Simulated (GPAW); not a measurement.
# Optical spectrum of SnO2 (Cassiterite), level by level

Settings are changed, step by step, from a base run on SnO2 (Cassiterite).

Main program and level: GPAW 26.7.0; DFT, PBE, plane-wave PAW (GPAW data sets), scalar-relativistic, RPA, optical limit.

**1. Starting point**

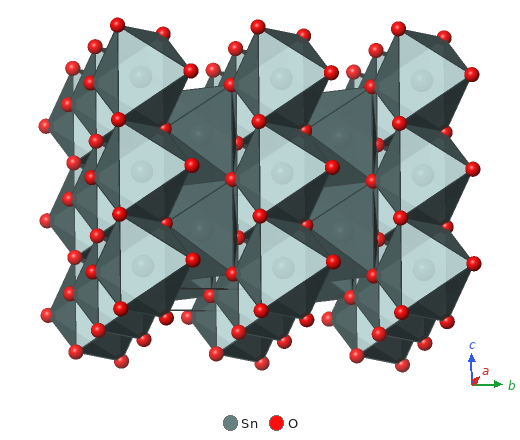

The cell as given, slightly off an axis (tin teal, oxygen red). 2×2×2 cells are drawn. Some periodic images of atoms are drawn too.

**2. Ground state**

The self-consistent density comes first; it also tells whether there is a gap, which decides the occupations and the need for a Drude term.

This step: DFT, PBE, plane-wave PAW (GPAW data sets), scalar-relativistic, ground state (GPAW 26.7.0).

gs.py

```python
from ase import Atoms
from ase.dft.bandgap import bandgap
from gpaw import GPAW, PW, FermiDirac

atoms = Atoms(['Sn', 'Sn', 'O', 'O', 'O', 'O'],
              cell=[[4.738000000000, 0.000000000000, 0.000000000000],
                    [0.000000000000, 4.738000000000, 0.000000000000],
                    [0.000000000000, 0.000000000000, 3.186500000000]],
              scaled_positions=[[0.500000000000, 0.500000000000, 0.500000000000],
                                [0.000000000000, 0.000000000000, 0.000000000000],
                                [0.807100000000, 0.192900000000, 0.500000000000],
                                [0.692900000000, 0.692900000000, 0.000000000000],
                                [0.192900000000, 0.807100000000, 0.500000000000],
                                [0.307100000000, 0.307100000000, 0.000000000000]],
              pbc=[True, True, True])
atoms.calc = GPAW(mode=PW(500), xc='PBE', kpts={'size': (5, 5, 7), 'gamma': True},
                  occupations=FermiDirac(0.05), maxiter=150, txt='gs.txt')
print('energy (eV)', atoms.get_potential_energy())
print('Fermi level (eV)', atoms.calc.get_fermi_level())
print('valence electrons', atoms.calc.get_number_of_electrons())
print('gap (eV)', bandgap(atoms.calc, output=None)[0])
print('direct gap (eV)', bandgap(atoms.calc, direct=True, output=None)[0])
atoms.calc.write('gs.gpw')
```

Run with:

```console
$ OMP_NUM_THREADS=1 python gs.py
```

Numbers of over 12 decimals in the logs are rounded to 6 here.

Log:

```text
__  _  _
 | _ |_)|_||  |
 |__||  | ||/\| - 26.7.0

Versions:
  Python: 3.12.14
  ASE:    3.29.0
  Numpy:  2.5.5
  Scipy:  1.18.1
  Libxc:  7.0.0

Input parameters:
  mode=PW(ecut=500.0),
  kpts=MonkhorstPack(size=(5, 5, 7), gamma=True),
  maxiter=150,
  occupations=Occupations(name='fermi-dirac', width=0.05, fixmagmom=False),
  xc=XC(name='PBE')

Diagonalizing LCAO Hamiltonian
Converting LCAO to pw mode
[...]
|         18 |         2.993 |     2.000 |
|         19 |         4.040 |     2.000 |
[...]
|         32 |        18.218 |     0.000 |
|         33 |        21.426 |     0.000 |

Gap: 1.284 eV
Transition (v -> c):
  (s=0, k=0, n=25, [0.00, 0.00, 0.00]) -> (s=0, k=0, n=26, [0.00, 0.00, 0.00])
No difference between direct/indirect transitions

--- standard output ---
energy (eV) -37.048886
Fermi level (eV) 6.725547
valence electrons 52.0
gap (eV) 1.283716
direct gap (eV) 1.283716
[key lines of the parts left out:]
Converged in 10 steps
Free energy:     -37.048886
dipole moment: (-15.484719, -15.484719, -28.333364)  # |e|*Ang
```

Elapsed: 41 s, on 1 thread of Arm Neoverse V1, shared host; peak memory 0.19 GiB.

This step gave:

| Property | Result |
| --- | --- |
| energy | -37.05 eV |
| Fermi energy | 6.726 eV |
| gap on the k-mesh | 1.284 eV |
| direct gap on the mesh | 1.284 eV |
| electrons | 52 |

There is a gap, 1.28 eV on this mesh (points off the mesh can give less), so no carriers' term is needed.

**3. Bands for the response**

The response needs many more empty bands than the density does.

This step: DFT, PBE, plane-wave PAW (GPAW data sets), scalar-relativistic, bands at fixed density (GPAW 26.7.0).

nscf.py

```python
from ase.dft.bandgap import bandgap
from gpaw import GPAW, FermiDirac

calc = GPAW('gs.gpw').fixed_density(kpts={'size': (6, 6, 8), 'gamma': True}, nbands=57, convergence={'bands': 51},
                                    occupations=FermiDirac(0.001), txt='nscf.txt')
print('gap (eV)', bandgap(calc, output=None)[0])
print('direct gap (eV)', bandgap(calc, direct=True, output=None)[0])
print('top band over the Fermi level (eV)', min(calc.get_eigenvalues(kpt=k)[50] for k in range(len(calc.get_ibz_k_points()))) - calc.get_fermi_level())
calc.write('full.gpw', mode='all')
```

Run with:

```console
$ OMP_NUM_THREADS=1 python nscf.py
```

Log:

```text
Diagonalizing LCAO Hamiltonian
Converting LCAO to pw mode
convergence criteria:
- Maximum integral of absolute [eigenst]ate change: 4e-08 eV^2 / valence electron
maximum number of iterations: 150

SCF iterations
|iter     |      energy | eigst |  dens |
|iter:   1||             | +2.96 |       |
|iter:   2||             | +1.78 |       |
|iter:   3||             | +0.78 |       |
[...]
|iter:  11||             | -6.10 |       |
|iter:  12||             | -6.86 |       |
|iter:  13||             | -7.43c|       |
SCF steps: 13
  __  _  _
 | _ |_)|_||  |
 |__||  | ||/\| - 26.7.0

Versions:
  Python: 3.12.14
  ASE:    3.29.0
  Numpy:  2.5.5
  Scipy:  1.18.1
  Libxc:  7.0.0

Input parameters:
  mode=PW(ecut=500.0),
  convergence={'bands': 51},
  gpts=array([25, 25, 18]),
  kpts=MonkhorstPack(size=(6, 6, 8), gamma=True),
  maxiter=150,
  nbands=57,
  occupations=Occupations(name='fermi-dirac', width=0.001, fixmagmom=False),
  parallel={},
  xc=XC(name='PBE')

--- standard output ---
gap (eV) 1.283716
direct gap (eV) 1.283716
top band over the Fermi level (eV) 24.742078
```

It took 2.4 min on 1 thread; peak memory 0.3 GiB.

**4. Dielectric function, RPA**

Transitions between filled and empty bands, summed over the zone, give the optical response, so mesh, band count and broadening shape it.

The induced potential is part of this response.

This step: DFT, PBE, plane-wave PAW (GPAW data sets), scalar-relativistic, RPA, optical limit (GPAW 26.7.0).

df.py

```python
from gpaw.response.df import DielectricFunction

df = DielectricFunction('full.gpw', frequencies={'type': 'nonlinear', 'domega0': 0.03, 'omega2': 8},
                        ecut=30,
                        eta=0.1,
                        nbands=51,
                        txt='df.txt')
for direction in ['x', 'z']:
    df.get_dielectric_function(xc='RPA', direction=direction, filename=f'df_{direction}.csv')
```

Run with:

```console
$ OMP_NUM_THREADS=1 python df.py
```

Log:

```text
Using integrator: PointIntegrator
NonLinearFrequencyDescriptor(from 0.000 to 48.709 eV, 462 points)
Nonperiodic BCs:  [False False False]
Using integrator: PointIntegrator
NonLinearFrequencyDescriptor(from 0.000 to 48.709 eV, 462 points)
Nonperiodic BCs:  [False False False]

Calculating chi0 body with:
    Ground state adapter containing:
    Number of spins: 1
    Number of kpoints: 288
    Number of irreducible kpoints: 65
    Number of completely occupied states: 26
    Number of partially occupied states: 26

    Linear response parametrization:
    q_c: [0.0, 0.0, 0.0]
[...]
Calculating chi0 optical extensions with:
    Ground state adapter containing:
    Number of spins: 1
    Number of kpoints: 288
    Number of irreducible kpoints: 65
    Number of completely occupied states: 26
    Number of partially occupied states: 26

    Linear response parametrization:
    Number of frequency points: 462
    Planewave cutoff: 30.0
    Number of bands: 51
    Number of planewaves: 31
    Broadening (eta): 0.1
Integrating chi0 head and wings.

Symmetries of q_c:
    Direct symmetries (Uq -> q): 8
    Indirect symmetries (TUq -> q): 0
In total 8 allowed symmetries.

65 groups of equivalent kpoints. 77.430556% reduction.

Integral kind: spectral function wings
```

Run time: 24 s. Hardware: 1 thread; peak memory 0.26 GiB.

This step gave:

- electronic dielectric constant ε∞, mean over x, y and z (by symmetry where fewer were run): 4.245

The Im ε has structure finer than the step of the table below, so its rows give means over 1 eV, whole bins alone (the curve runs from 0 to 24.7 eV). Peaks (eV: height): E ∥ x 2.1: 1.23, 3.4: 1.65, 6.4: 3.39, 6.9: 4.10, 9.8: 4.12, 14.2: 3.86; E ∥ z 4.2: 3.13, 6.4: 3.64, 7.8: 6.34, 8.8: 7.96, 14.5: 3.34.

Sum at mesh points, not converged in k; values under the direct gap are tails of Lorentzian lines. Im ε against photon energy; means over each step:

| photon energy (eV) | E ∥ x | E ∥ z |
| --- | --- | --- |
| 1 | 0.0299 | 0.0152 |
| 2 | 0.411 | 0.0442 |
| 3 | 1.10 | 0.529 |
| 4 | 1.20 | 1.45 |
| 5 | 1.42 | 1.83 |
| 6 | 2.42 | 2.86 |
| 7 | 3.54 | 3.35 |
| 8 | 2.46 | 5.63 |
| 9 | 3.12 | 6.55 |
| 10 | 3.77 | 4.17 |
| 11 | 2.83 | 2.66 |
| 12 | 2.38 | 2.03 |
| 13 | 2.52 | 2.10 |
| 14 | 3.58 | 2.97 |
| 15 | 2.84 | 2.43 |
| 16 | 2.18 | 2.20 |
| 17 | 1.80 | 2.00 |
| 18 | 1.42 | 1.46 |
| 19 | 1.09 | 1.07 |
| 20 | 0.879 | 0.884 |
| 21 | 0.905 | 0.732 |
| 22 | 0.905 | 0.635 |
| 23 | 0.793 | 0.570 |
| 24 | 0.710 | 0.651 |

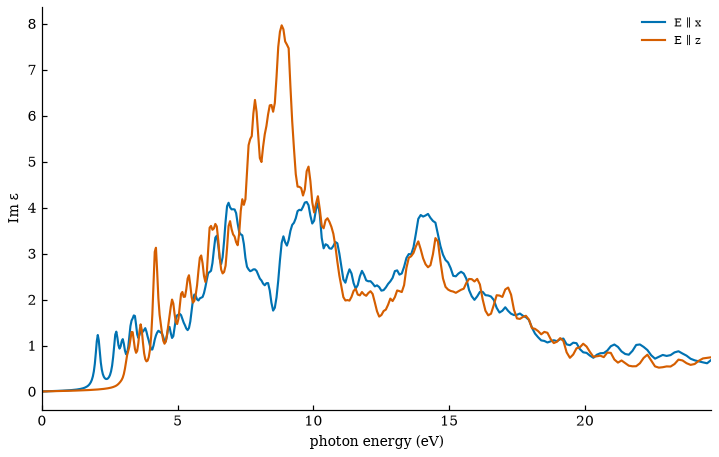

Im ε, plotted against photon energy.

**5. Long-range kernel, α = 0.8 with scissors of 0.5 eV**

The long-range kernel −α/q² adds an attraction of electron and hole with one typed parameter; it suits continuum excitons, not bound series.

This step: DFT, PBE, plane-wave PAW (GPAW data sets), scalar-relativistic, linear-response TDDFT with the long-range kernel, α = 0.8, optical limit (GPAW 26.7.0).

df.py

```python
from gpaw.response.df import DielectricFunction

df = DielectricFunction('full.gpw', frequencies={'type': 'nonlinear', 'domega0': 0.03, 'omega2': 8},
                        ecut=30,
                        eta=0.1,
                        nbands=51,
                        eshift=0.5,
                        txt='df.txt')
for direction in ['x']:
    df.get_dielectric_function(xc='LR0.8', direction=direction, filename=f'df_{direction}.csv')
```

Run with:

```console
$ OMP_NUM_THREADS=1 python df.py
```

Log:

```text
Using integrator: PointIntegrator
NonLinearFrequencyDescriptor(from 0.000 to 48.709 eV, 462 points)
Nonperiodic BCs:  [False False False]
Using integrator: PointIntegrator
NonLinearFrequencyDescriptor(from 0.000 to 48.709 eV, 462 points)
Nonperiodic BCs:  [False False False]

Calculating chi0 body with:
    Ground state adapter containing:
    Number of spins: 1
    Number of kpoints: 288
    Number of irreducible kpoints: 65
    Number of completely occupied states: 26
    Number of partially occupied states: 26

    Linear response parametrization:
    q_c: [0.0, 0.0, 0.0]
[...]
Calculating chi0 optical extensions with:
    Ground state adapter containing:
    Number of spins: 1
    Number of kpoints: 288
    Number of irreducible kpoints: 65
    Number of completely occupied states: 26
    Number of partially occupied states: 26

    Linear response parametrization:
    Number of frequency points: 462
    Planewave cutoff: 30.0
    Number of bands: 51
    Number of planewaves: 31
    Broadening (eta): 0.1
Integrating chi0 head and wings.

Symmetries of q_c:
    Direct symmetries (Uq -> q): 8
    Indirect symmetries (TUq -> q): 0
In total 8 allowed symmetries.

65 groups of equivalent kpoints. 77.430556% reduction.

Integral kind: spectral function wings
```

It took 24 s on 1 thread; peak memory 0.26 GiB.

Read-outs, printed or worked out from the files:

* electronic dielectric constant ε∞ along x: 4.629

The sum runs over mesh points 0.25 Å⁻¹ apart with no interpolation, so peaks are partly noise of the mesh and static values carry its error.

The Im ε has structure finer than the step of the table below, so its rows give means over 2 eV, whole bins alone (the curve runs from 0 to 24.7 eV). Peaks (eV: height): base run 2.1: 1.23, 3.4: 1.65, 6.4: 3.39, 6.9: 4.10, 9.8: 4.12, 14.2: 3.86; long-range kernel, α = 0.8 with scissors of 0.5 eV 2.5: 1.95, 3.2: 2.22, 3.9: 2.58, 6.9: 5.21, 7.3: 5.78, 9.9: 4.71, 14.4: 3.86.

The runs together. Im ε against photon energy; means over each step:

| photon energy (eV) | base run | long-range kernel, α = 0.8 with scissors of 0.5 eV |
| --- | --- | --- |
| 2 | 0.449 | 0.364 |
| 4 | 1.25 | 1.83 |
| 6 | 2.47 | 3.12 |
| 8 | 2.78 | 3.79 |
| 10 | 3.57 | 4.02 |
| 12 | 2.41 | 2.61 |
| 14 | 3.24 | 3.10 |
| 16 | 2.20 | 2.13 |
| 18 | 1.42 | 1.37 |
| 20 | 0.930 | 0.864 |
| 22 | 0.875 | 0.819 |

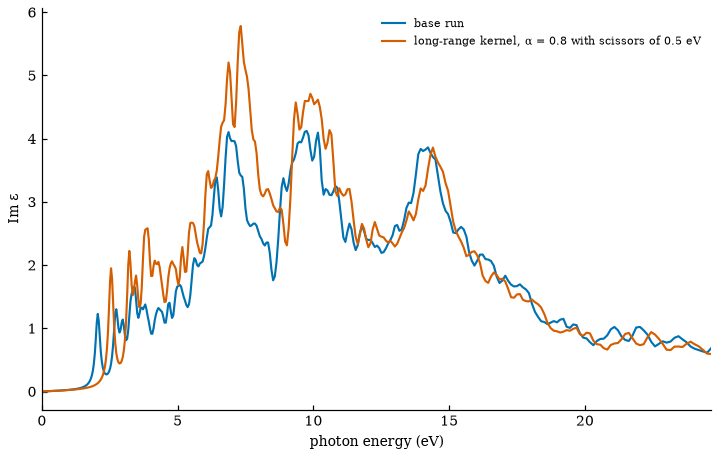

Im ε, plotted against photon energy.

ε∞ along x goes from 4.15 to 4.63, at about the same cost with the bands' step included (this step alone took 24 s, against 24 s). Kernel and scissors change together here, so their effects are mixed. The two runs hold different numbers of directions, so their times don't compare closely.

**6. Scissors of 2 eV**

The gap is opened by hand; the transitions move up and the static response falls.

This step: DFT, PBE, plane-wave PAW (GPAW data sets), scalar-relativistic, RPA, optical limit (GPAW 26.7.0).

df.py

```python
from gpaw.response.df import DielectricFunction

df = DielectricFunction('full.gpw', frequencies={'type': 'nonlinear', 'domega0': 0.03, 'omega2': 8},
                        ecut=30,
                        eta=0.1,
                        nbands=51,
                        eshift=2,
                        txt='df.txt')
for direction in ['x']:
    df.get_dielectric_function(xc='RPA', direction=direction, filename=f'df_{direction}.csv')
```

Run with:

```console
$ OMP_NUM_THREADS=1 python df.py
```

Log:

```text
Using integrator: PointIntegrator
NonLinearFrequencyDescriptor(from 0.000 to 48.709 eV, 462 points)
Nonperiodic BCs:  [False False False]
Using integrator: PointIntegrator
NonLinearFrequencyDescriptor(from 0.000 to 48.709 eV, 462 points)
Nonperiodic BCs:  [False False False]

Calculating chi0 body with:
    Ground state adapter containing:
    Number of spins: 1
    Number of kpoints: 288
    Number of irreducible kpoints: 65
    Number of completely occupied states: 26
    Number of partially occupied states: 26

    Linear response parametrization:
    q_c: [0.0, 0.0, 0.0]
[...]
Calculating chi0 optical extensions with:
    Ground state adapter containing:
    Number of spins: 1
    Number of kpoints: 288
    Number of irreducible kpoints: 65
    Number of completely occupied states: 26
    Number of partially occupied states: 26

    Linear response parametrization:
    Number of frequency points: 462
    Planewave cutoff: 30.0
    Number of bands: 51
    Number of planewaves: 31
    Broadening (eta): 0.1
Integrating chi0 head and wings.

Symmetries of q_c:
    Direct symmetries (Uq -> q): 8
    Indirect symmetries (TUq -> q): 0
In total 8 allowed symmetries.

65 groups of equivalent kpoints. 77.430556% reduction.

Integral kind: spectral function wings
```

It took 24 s on 1 thread; peak memory 0.26 GiB.

This step gave:

- electronic dielectric constant ε∞ along x: 3.492

The sum runs over mesh points 0.25 Å⁻¹ apart with no interpolation, so peaks are partly noise of the mesh and static values carry its error.

The Im ε has structure finer than the step of the table below, so its rows give means over 1 eV, whole bins alone (the curve runs from 0 to 24.7 eV). Peaks (eV: height): base run 2.1: 1.23, 3.4: 1.65, 6.4: 3.39, 6.9: 4.10, 9.8: 4.12, 14.2: 3.86; scissors of 2 eV 4.1: 1.19, 5.4: 1.67, 8.5: 3.36, 8.9: 4.07, 11.8: 4.12, 16.2: 3.87.

The runs together. Table of Im ε by photon energy; means over each step:

| photon energy (eV) | base run | scissors of 2 eV |
| --- | --- | --- |
| 1 | 0.0299 | 0.00639 |
| 2 | 0.411 | 0.0154 |
| 3 | 1.10 | 0.0393 |
| 4 | 1.20 | 0.418 |
| 5 | 1.42 | 1.10 |
| 6 | 2.42 | 1.21 |
| 7 | 3.54 | 1.42 |
| 8 | 2.46 | 2.42 |
| 9 | 3.12 | 3.54 |
| 10 | 3.77 | 2.47 |
| 11 | 2.83 | 3.13 |
| 12 | 2.38 | 3.78 |
| 13 | 2.52 | 2.84 |
| 14 | 3.58 | 2.39 |
| 15 | 2.84 | 2.53 |
| 16 | 2.18 | 3.59 |
| 17 | 1.80 | 2.85 |
| 18 | 1.42 | 2.18 |
| 19 | 1.09 | 1.81 |
| 20 | 0.879 | 1.43 |
| 21 | 0.905 | 1.09 |
| 22 | 0.905 | 0.884 |
| 23 | 0.793 | 0.909 |
| 24 | 0.710 | 0.910 |

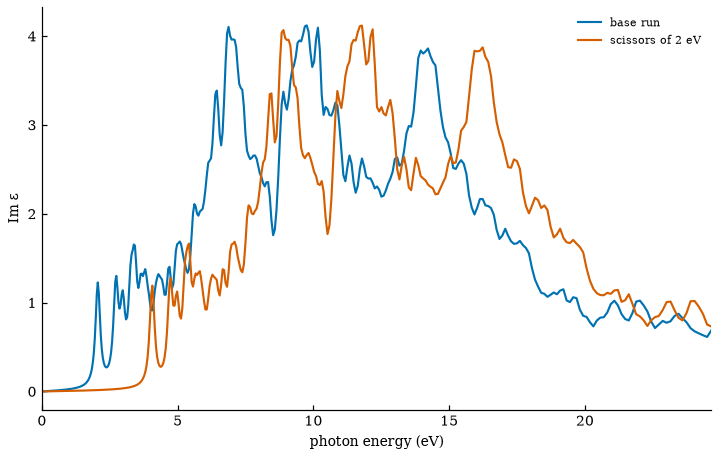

Im ε, plotted against photon energy.

ε∞ along x goes from 4.15 to 3.49, at about the same cost with the bands' step included (this step alone took 24 s, against 24 s). The two runs hold different numbers of directions, so their times don't compare closely.

**7. Bootstrap kernel with scissors of 1 eV**

The bootstrap kernel takes its long-range strength from the dielectric function itself, with no typed parameter.

This step: DFT, PBE, plane-wave PAW (GPAW data sets), scalar-relativistic, linear-response TDDFT with the bootstrap kernel, optical limit (GPAW 26.7.0).

df.py

```python
from gpaw.response.df import DielectricFunction

df = DielectricFunction('full.gpw', frequencies={'type': 'nonlinear', 'domega0': 0.03, 'omega2': 8},
                        ecut=30,
                        eta=0.1,
                        nbands=51,
                        eshift=1,
                        txt='df.txt')
for direction in ['x']:
    df.get_dielectric_function(xc='Bootstrap', direction=direction, filename=f'df_{direction}.csv')
```

Run with:

```console
$ OMP_NUM_THREADS=1 python df.py
```

Log:

```text
Using integrator: PointIntegrator
NonLinearFrequencyDescriptor(from 0.000 to 48.709 eV, 462 points)
Nonperiodic BCs:  [False False False]
Using integrator: PointIntegrator
NonLinearFrequencyDescriptor(from 0.000 to 48.709 eV, 462 points)
Nonperiodic BCs:  [False False False]

Calculating chi0 body with:
    Ground state adapter containing:
    Number of spins: 1
    Number of kpoints: 288
    Number of irreducible kpoints: 65
    Number of completely occupied states: 26
    Number of partially occupied states: 26

    Linear response parametrization:
    q_c: [0.0, 0.0, 0.0]
[...]
Calculating chi0 optical extensions with:
    Ground state adapter containing:
    Number of spins: 1
    Number of kpoints: 288
    Number of irreducible kpoints: 65
    Number of completely occupied states: 26
    Number of partially occupied states: 26

    Linear response parametrization:
    Number of frequency points: 462
    Planewave cutoff: 30.0
    Number of bands: 51
    Number of planewaves: 31
    Broadening (eta): 0.1
Integrating chi0 head and wings.

Symmetries of q_c:
    Direct symmetries (Uq -> q): 8
    Indirect symmetries (TUq -> q): 0
In total 8 allowed symmetries.

65 groups of equivalent kpoints. 77.430556% reduction.

Integral kind: spectral function wings
```

Wall time 24 s (1 thread); peak memory 0.26 GiB.

Read-outs, printed or worked out from the files:

- electronic dielectric constant ε∞ along x: 4.534

The sum runs over mesh points 0.25 Å⁻¹ apart with no interpolation, so peaks are partly noise of the mesh and static values carry its error.

The Im ε has structure finer than the step of the table below, so its rows give means over 1 eV, whole bins alone (the curve runs from 0 to 24.7 eV). Peaks (eV: height): base run 2.1: 1.23, 3.4: 1.65, 6.4: 3.39, 6.9: 4.10, 9.8: 4.12, 14.2: 3.86; bootstrap kernel with scissors of 1 eV 3.1: 2.19, 3.7: 2.49, 4.4: 2.87, 7.4: 5.63, 7.8: 6.14, 10.4: 4.78, 14.9: 3.82.

The runs together. Im ε against photon energy; means over each step:

| photon energy (eV) | base run | bootstrap kernel with scissors of 1 eV |
| --- | --- | --- |
| 1 | 0.0299 | 0.0184 |
| 2 | 0.411 | 0.0625 |
| 3 | 1.10 | 0.753 |
| 4 | 1.20 | 2.00 |
| 5 | 1.42 | 2.03 |
| 6 | 2.42 | 2.54 |
| 7 | 3.54 | 4.35 |
| 8 | 2.46 | 4.81 |
| 9 | 3.12 | 3.04 |
| 10 | 3.77 | 4.26 |
| 11 | 2.83 | 3.91 |
| 12 | 2.38 | 2.74 |
| 13 | 2.52 | 2.43 |
| 14 | 3.58 | 2.73 |
| 15 | 2.84 | 3.42 |
| 16 | 2.18 | 2.30 |
| 17 | 1.80 | 1.78 |
| 18 | 1.42 | 1.47 |
| 19 | 1.09 | 1.16 |
| 20 | 0.879 | 0.923 |
| 21 | 0.905 | 0.755 |
| 22 | 0.905 | 0.803 |
| 23 | 0.793 | 0.798 |
| 24 | 0.710 | 0.701 |

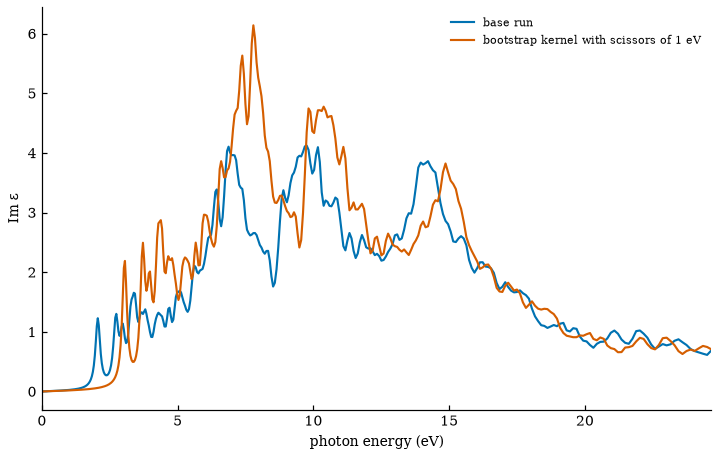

Im ε against photon energy.

ε∞ along x goes from 4.15 to 4.53, at about the same cost with the bands' step included (this step alone took 24 s, against 24 s). Kernel and scissors change together here, so their effects are mixed. The two runs hold different numbers of directions, so their times don't compare closely.

(Part 1 of 2 ends here.)

[Machine, clock and banner lines and Python warnings are left out of the logs.]

[Logs are printed without paths, hosts, clocks, repeated set-up lines and the standing remarks that a program may print on its own settings, such as how far it seeks lower states.]

[Hosts, paths, dates, database ids (printed as entryN), source tags and the programs' standing remarks are cut or masked in the printed files.]
